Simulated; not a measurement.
# C2H7BSi: single points with varied inputs

Aim: run C2H7BSi under a spread of inputs, and see what each costs and gives.

Program: an electronic-structure code, Gaussian basis. Level of theory: the settings change from run to run. These are calculated values, not measurements.

## (1) The relaxed structure

An earlier PBE0-D4 in a triple-zeta def2 set relaxation fixed the geometry.

SMILES `C=CB[SiH3]`, 11 atoms, charge 0, spin multiplicity 1.

Atoms are counted from 1 here; the program's logs count them from 0.

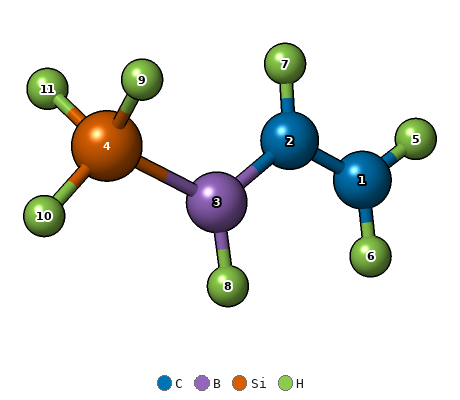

The structure; carbon blue, boron purple, silicon orange, hydrogen green; atoms are numbered from 1 in the order of the file.

## (2) HSE06/def2-TZVP

Set apart from the defaults: atoms shaken by 0.15 Å.

in.yaml

```yaml
crystal:
  periodic: [false, false, false]
  atoms:
    - {symbol: C, position_ang: [0.172223, 2.420199, -0.229810]}
    - {symbol: C, position_ang: [-0.068619, 0.827955, 0.273764]}
    - {symbol: B, position_ang: [-0.269475, 0.172973, -0.521154]}
    - {symbol: Si, position_ang: [-0.086895, -2.100462, 0.233063]}
    - {symbol: H, position_ang: [0.534438, 3.037314, 0.145476]}
    - {symbol: H, position_ang: [-0.200199, 2.667161, -1.431446]}
    - {symbol: H, position_ang: [0.023874, 0.847544, 1.417521]}
    - {symbol: H, position_ang: [-0.302652, -0.125889, -1.723938]}
    - {symbol: H, position_ang: [1.112173, -2.423127, 0.734018]}
    - {symbol: H, position_ang: [-0.472932, -3.389977, -0.577802]}
    - {symbol: H, position_ang: [-0.953461, -2.089009, 1.267365]}
basis:
  gaussian: {orbitals: def2-TZVP}
hamiltonian: {xc: {name: HSE06}}
```

Run with:

```sh
dft run in.yaml --threads 2 --pin off --events-out ev --progress --plain --max-ram 4352MiB
```

What it wrote:

```text
Functional definition: HSE06
  name "HSE06"
  cite "Heyd, Scuseria & Ernzerhof, J. Chem. Phys. 118, 8207 (2003) doi:10.1063/1.1564060"
  cite "Krukau, Vydrov, Izmaylov & Scuseria, J. Chem. Phys. 125, 224106 (2006) doi:10.1063/1.2404663"
  cite "Heyd & Scuseria, J. Chem. Phys. 120, 7274 (2004) doi:10.1063/1.1668634"
  cite "Ernzerhof & Perdew, J. Chem. Phys. 109, 3313 (1998) doi:10.1063/1.476928"
  cite "Perdew, Burke & Ernzerhof, Phys. Rev. Lett. 77, 3865 (1996) doi:10.1103/PhysRevLett.77.3865"
  parent pbe
  parameter a = 0.25
  parameter omega = 0.11/bohr
  # The whole range is PBE's own exchange, as in plane waves. The composition of these papers is wPBEh.
  exchange = pbe_x - a*pbe_x_sr(omega) + a*exact_x_sr(omega)
  correlation = pbe_c
1105 factors; their error is unknown
90 factors; integrals over basis functions are off by at most 5.6e-7 eV
mean field evaluation 1: about -10705.4963 eV, gradient 7.8e1 eV
mean field evaluation 2: about -10659.6671 eV, gradient 1.3e2 eV
mean field evaluation 4: about -10705.1909 eV, gradient 6.2e1 eV
mean field evaluation 8: about -10720.6424 eV, gradient 1.4e0 eV
mean field evaluation 16: about -10720.6755 eV, gradient 7.0e-4 eV
mean field -10720.67549408 eV, -393.9775576728 hartree, gradient 1.0e-5 eV, S^2 0.000000; 0 other end points of the search recorded, 0 dependent functions left out
reference -10720.67554186 eV, -393.9775594286 hartree; 19, 19 occupied and 153, 153 virtual orbitals, 1105 factors
Total energy: -10720.67554186 eV, -393.9775594286 hartree
```

Run time: 2.8 s. Hardware: 2 threads of Arm Neoverse V1, shared host.

## (3) CCSD(T)/6-31G

This run has coordinates scaled by 0.92, density fitting with def2-universal-jkfit, 1 DIIS vectors, the search for lower states set to light.

in.yaml

```yaml
crystal:
  periodic: [false, false, false]
  atoms:
    - {symbol: C, position_ang: [0.168191, 2.084728, -0.192853]}
    - {symbol: C, position_ang: [0.172175, 0.954766, 0.300517]}
    - {symbol: B, position_ang: [-0.138764, -0.174774, -0.489369]}
    - {symbol: Si, position_ang: [-0.129395, -1.894410, 0.209256]}
    - {symbol: H, position_ang: [0.387666, 2.907024, 0.332921]}
    - {symbol: H, position_ang: [-0.057810, 2.218169, -1.157088]}
    - {symbol: H, position_ang: [0.406768, 0.875672, 1.271525]}
    - {symbol: H, position_ang: [-0.390126, 0.011928, -1.548111]}
    - {symbol: H, position_ang: [1.104298, -2.174878, 0.745685]}
    - {symbol: H, position_ang: [-0.427703, -2.880214, -0.692860]}
    - {symbol: H, position_ang: [-1.035225, -1.980359, 1.239330]}
basis:
  gaussian: {orbitals: 6-31G, fitting: {mean_field: def2-universal-jkfit}}
hamiltonian: {xc: {name: HF}}
correlation: {method: ccsd_t, diis_vectors: 1}
scf: {lower_state_search: light}
```

Launched as before.

What it wrote:

```text
Functional definition: HF
  name "HF"
  cite "Fock, Z. Phys. 61, 126 (1930) doi:10.1007/BF01340294"
  parent pbe
  exchange = exact_x
  correlation = 0
479 factors; integrals over basis functions are off by at most 5.7e-2 eV
mean field evaluation 1: about -10697.7487 eV, gradient 2.3e1 eV
mean field evaluation 2: about -10699.3191 eV, gradient 6.8e0 eV
mean field evaluation 4: about -10699.4797 eV, gradient 3.7e-1 eV
mean field evaluation 8: about -10697.7497 eV, gradient 2.3e1 eV
mean field -10699.48026654 eV, -393.1986474271 hartree, gradient 1.4e-6 eV, S^2 0.000000; 0 other end points of the search recorded, 0 dependent functions left out
8 core orbitals not correlated: weight in the atoms' cores, before any rotation towards them, 1.000 or more for the frozen orbitals, at most 0.000 for the correlated occupied ones
reference -10699.48026654 eV, -393.1986474271 hartree; 11, 11 occupied and 35, 35 virtual orbitals, 479 factors
second order -7.15486753 eV of doubles, -0.00000000 eV of singles
cycle   1  -7.98720576 eV  change   -8.3e-1 eV  update   7.8e-2
cycle   2  -8.37381369 eV  change   -3.9e-1 eV  update   2.8e-2
cycle   3  -8.41402796 eV  change   -4.0e-2 eV  update   8.6e-3
cycle   4  -8.41644880 eV  change   -2.4e-3 eV  update   2.7e-3
cycle   5  -8.41459834 eV  change    1.9e-3 eV  update   1.1e-3
cycle   6  -8.41504009 eV  change   -4.4e-4 eV  update   4.9e-4
cycle   7  -8.41499368 eV  change    4.6e-5 eV  update   2.2e-4
cycle   8  -8.41511948 eV  change   -1.3e-4 eV  update   1.1e-4
cycle   9  -8.41514036 eV  change   -2.1e-5 eV  update   5.8e-5
cycle  10  -8.41517248 eV  change   -3.2e-5 eV  update   3.0e-5
cycle  11  -8.41517955 eV  change   -7.1e-6 eV  update   1.6e-5
perturbative correction -0.20765984 eV, -0.0076313582 hartree
Total energy: -10708.10310592 eV, -393.5155309297 hartree
```

Wall time 0.6 s (2 threads of Arm Neoverse V1, shared host).

T1 0.011.

## (4) PBE0-DH/def2-SVPD

Options: atoms shaken by 0.03 Å.

in.yaml

```yaml
crystal:
  periodic: [false, false, false]
  atoms:
    - {symbol: C, position_ang: [0.151958, 2.254441, -0.150427]}
    - {symbol: C, position_ang: [0.174915, 1.018425, 0.269388]}
    - {symbol: B, position_ang: [-0.155945, -0.137398, -0.529043]}
    - {symbol: Si, position_ang: [-0.120871, -2.030172, 0.262549]}
    - {symbol: H, position_ang: [0.353905, 3.130201, 0.348434]}
    - {symbol: H, position_ang: [-0.064191, 2.380316, -1.310915]}
    - {symbol: H, position_ang: [0.461991, 0.951748, 1.406219]}
    - {symbol: H, position_ang: [-0.401008, -0.024259, -1.662670]}
    - {symbol: H, position_ang: [1.218970, -2.347236, 0.750124]}
    - {symbol: H, position_ang: [-0.492269, -3.166054, -0.767560]}
    - {symbol: H, position_ang: [-1.096734, -2.186858, 1.398456]}
basis:
  gaussian: {orbitals: def2-SVPD}
hamiltonian: {xc: {name: PBE0-DH}}
```

The command is unchanged.

What it wrote:

```text
Functional definition: PBE0-DH
  name "PBE0-DH"
  cite "Brémond & Adamo, J. Chem. Phys. 135, 024106 (2011) doi:10.1063/1.3604569"
  cite "Perdew, Burke & Ernzerhof, Phys. Rev. Lett. 77, 3865 (1996) doi:10.1103/PhysRevLett.77.3865"
  parameter a = 1/2
  parameter c = 1/8
  exchange = (1 - a)*pbe_x + a*exact_x
  correlation = (1 - c)*pbe_c + c*(mp2_os + mp2_ss)
1388 factors; integrals over basis functions are off by at most 1.1e-3 eV
mean field evaluation 1: about -10722.9520 eV, gradient 3.1e1 eV
mean field evaluation 2: about -10723.0505 eV, gradient 3.1e1 eV
mean field evaluation 4: about -10725.5799 eV, gradient 2.6e0 eV
mean field evaluation 8: about -10725.5997 eV, gradient 2.3e-1 eV
mean field evaluation 16: about -10725.5999 eV, gradient 3.2e-5 eV
mean field -10725.59989236 eV, -394.1585259714 hartree, gradient 7.6e-6 eV, S^2 0.000000; 0 other end points of the search recorded, 0 dependent functions left out
8 core orbitals not correlated: weight in the atoms' cores, before any rotation towards them, 1.000 or more for the frozen orbitals, at most 0.000 for the correlated occupied ones
reference -10725.59991748 eV, -394.1585268948 hartree; 11, 11 occupied and 121, 121 virtual orbitals, 1388 factors
second order -16.10557824 eV of doubles, -0.00000000 eV of singles
Total energy: -10727.61311476 eV, -394.2325105302 hartree
```

Run time: 4.1 s. Hardware: 2 threads of Arm Neoverse V1, shared host.

## (5) SPW92/6-31G*

Options: atoms shaken by 0.08 Å, high accuracy.

in.yaml

```yaml
crystal:
  periodic: [false, false, false]
  atoms:
    - {symbol: C, position_ang: [0.253854, 2.237662, -0.354456]}
    - {symbol: C, position_ang: [0.105487, 1.084528, 0.348419]}
    - {symbol: B, position_ang: [-0.114357, -0.302105, -0.495627]}
    - {symbol: Si, position_ang: [-0.265037, -1.918031, 0.213943]}
    - {symbol: H, position_ang: [0.404035, 3.212998, 0.350694]}
    - {symbol: H, position_ang: [0.020812, 2.330963, -1.270548]}
    - {symbol: H, position_ang: [0.372324, 1.017856, 1.442717]}
    - {symbol: H, position_ang: [-0.394077, 0.071402, -1.721128]}
    - {symbol: H, position_ang: [1.091463, -2.366398, 0.864457]}
    - {symbol: H, position_ang: [-0.475926, -3.097451, -0.836279]}
    - {symbol: H, position_ang: [-1.228294, -2.064772, 1.387329]}
basis:
  gaussian: {orbitals: "6-31G*"}
hamiltonian: {xc: {name: SPW92}}
accuracy: high
output: {forces: true}
```

Launched as before.

What it wrote:

```text
Functional definition: SPW92
  name "SPW92"
  cite "Dirac, Proc. Camb. Phil. Soc. 26, 376 (1930) doi:10.1017/S0305004100016108"
  cite "Slater, Phys. Rev. 81, 385 (1951) doi:10.1103/PhysRev.81.385"
  cite "Perdew & Wang, Phys. Rev. B 45, 13244 (1992) doi:10.1103/PhysRevB.45.13244"
  exchange = slater_x
  correlation = pw_c
1835 factors; integrals over basis functions are off by at most 3.5e-9 eV
mean field evaluation 1: about -10671.5402 eV, gradient 4.5e1 eV
mean field evaluation 2: about -10660.5630 eV, gradient 7.4e1 eV
mean field evaluation 4: about -10677.1115 eV, gradient 1.0e1 eV
mean field evaluation 8: about -10677.4153 eV, gradient 1.9e-1 eV
mean field evaluation 16: about -10677.4154 eV, gradient 8.4e-6 eV
mean field -10677.41539745 eV, -392.3877784442 hartree, gradient 5.6e-8 eV, S^2 0.000000; 0 other end points of the search recorded, 0 dependent functions left out
the calculation of the forces begins
reference -10677.41540097 eV, -392.3877785735 hartree; 19, 19 occupied and 59, 59 virtual orbitals, 1835 factors
Total energy: -10677.41540097 eV, -392.3877785735 hartree
Atom 0 at     0.253854     2.237662    -0.354456 Å, force     1.254639     0.919490    10.530168 eV/Å
Atom 1 at     0.105487     1.084528     0.348419 Å, force     0.835310    -2.205187    -1.012407 eV/Å
Atom 2 at    -0.114357    -0.302105    -0.495627 Å, force    -0.456663     7.251268    -2.243024 eV/Å
Atom 3 at    -0.265037    -1.918031     0.213943 Å, force     0.456022    -5.833763     1.324717 eV/Å
Atom 4 at     0.404035     3.212998     0.350694 Å, force    -0.023121    -1.767817    -2.026433 eV/Å
Atom 5 at     0.020812     2.330963    -1.270548 Å, force    -1.597952     0.755070    -7.552050 eV/Å
Atom 6 at     0.372324     1.017856     1.442717 Å, force    -0.390172     0.401428    -0.727487 eV/Å
Atom 7 at    -0.394077     0.071402    -1.721128 Å, force     0.539607    -0.880463     1.389660 eV/Å
Atom 8 at     1.091463    -2.366398     0.864457 Å, force    -0.596611     0.373110    -0.266654 eV/Å
Atom 9 at    -0.475926    -3.097451    -0.836279 Å, force    -0.082094     0.861805     0.888896 eV/Å
Atom 10 at    -1.228294    -2.064772     1.387329 Å, force     0.061036     0.125059    -0.305387 eV/Å
Dipole moment:     0.023102     0.374339     0.071789 e Å
```

It took 3.3 s on 2 threads of Arm Neoverse V1, shared host.

Largest force 10.644 eV/Å, dipole 1.83 D.

## (6) revPBE/aug-pcseg-2

Options: charge -1, multiplicity 2, D3(BJ) with three-body dispersion.

in.yaml

```yaml
crystal:
  periodic: [false, false, false]
  atoms:
    - {symbol: C, position_ang: [0.182816, 2.266009, -0.209622]}
    - {symbol: C, position_ang: [0.187147, 1.037789, 0.326649]}
    - {symbol: B, position_ang: [-0.150831, -0.189972, -0.531923]}
    - {symbol: Si, position_ang: [-0.140646, -2.059141, 0.227453]}
    - {symbol: H, position_ang: [0.421376, 3.159809, 0.361871]}
    - {symbol: H, position_ang: [-0.062837, 2.411053, -1.257704]}
    - {symbol: H, position_ang: [0.442139, 0.951817, 1.382093]}
    - {symbol: H, position_ang: [-0.424051, 0.012966, -1.682730]}
    - {symbol: H, position_ang: [1.200324, -2.363998, 0.810527]}
    - {symbol: H, position_ang: [-0.464895, -3.130667, -0.753109]}
    - {symbol: H, position_ang: [-1.125245, -2.152564, 1.347098]}
basis:
  gaussian: {orbitals: aug-pcseg-2}
total_charge: -1
magnetization: {spin_polarized: true, initial_magnetization: 1}
hamiltonian: {xc: {name: revPBE}, dispersion: d3bjatm}
output: {forces: true}
```

The command is unchanged.

What it wrote:

```text
Functional definition: revPBE
  name "revPBE"
  cite "Zhang & Yang, Phys. Rev. Lett. 80, 890 (1998) doi:10.1103/PhysRevLett.80.890"
  cite "Perdew, Burke & Ernzerhof, Phys. Rev. Lett. 77, 3865 (1996) doi:10.1103/PhysRevLett.77.3865"
  parameter kappa = 1.245
  parameter beta = 0.06672455060314922
  exchange = pbe_x(kappa = kappa, mu = beta*pi^2/3)
  correlation = pbe_c(beta = beta)
1365 factors; their error is unknown
mean field evaluation 1: about -10731.6584 eV, gradient 3.9e1 eV
mean field evaluation 2: about -10585.3716 eV, gradient 1.1e2 eV
mean field evaluation 4: about -10739.1698 eV, gradient 1.5e1 eV
mean field evaluation 8: about -10740.3955 eV, gradient 1.9e-1 eV
mean field evaluation 16: about -10740.3502 eV, gradient 5.4e-3 eV
mean field evaluation 32: about -10738.1861 eV, gradient 9.7e0 eV
mean field evaluation 64: about -10740.2888 eV, gradient 1.4e0 eV
mean field -10740.35015580 eV, -394.7005881547 hartree, gradient 7.8e-6 eV, S^2 0.758264; 10 other end points of the search recorded, 0 dependent functions left out
the calculation of the forces begins
reference -10740.35029303 eV, -394.7005931978 hartree; 20, 19 occupied and 329, 330 virtual orbitals, 1365 factors
Total energy: -10740.86692128 eV, -394.7195789360 hartree
Atom 0 at     0.182816     2.266009    -0.209622 Å, force     0.116303     1.877165    -0.298970 eV/Å
Atom 1 at     0.187147     1.037789     0.326649 Å, force    -0.235707    -1.943987    -0.182727 eV/Å
Atom 2 at    -0.150831    -0.189972    -0.531923 Å, force     0.096682    -0.456210     0.548308 eV/Å
Atom 3 at    -0.140646    -2.059141     0.227453 Å, force     0.009318     1.531343    -0.518579 eV/Å
Atom 4 at     0.421376     3.159809     0.361871 Å, force     0.070990     0.370389     0.141902 eV/Å
Atom 5 at    -0.062837     2.411053    -1.257704 Å, force    -0.054291     0.095119    -0.259277 eV/Å
Atom 6 at     0.442139     0.951817     1.382093 Å, force     0.093209    -0.034469     0.380549 eV/Å
Atom 7 at    -0.424051     0.012966    -1.682730 Å, force    -0.113240    -0.039048    -0.442622 eV/Å
Atom 8 at     1.200324    -2.363998     0.810527 Å, force     0.283693    -0.473040     0.325742 eV/Å
Atom 9 at    -0.464895    -3.130667    -0.753109 Å, force    -0.075796    -0.484043    -0.133685 eV/Å
Atom 10 at    -1.125245    -2.152564     1.347098 Å, force    -0.191161    -0.443220     0.439359 eV/Å
Dipole moment:     0.056536    -0.021522     0.220510 e Å
```

It took 42 s on 2 threads of Arm Neoverse V1, shared host; peak memory 1.1 GiB.

Largest force 1.967 eV/Å, ⟨S²⟩ 0.758.

[end of part 1 of 2]
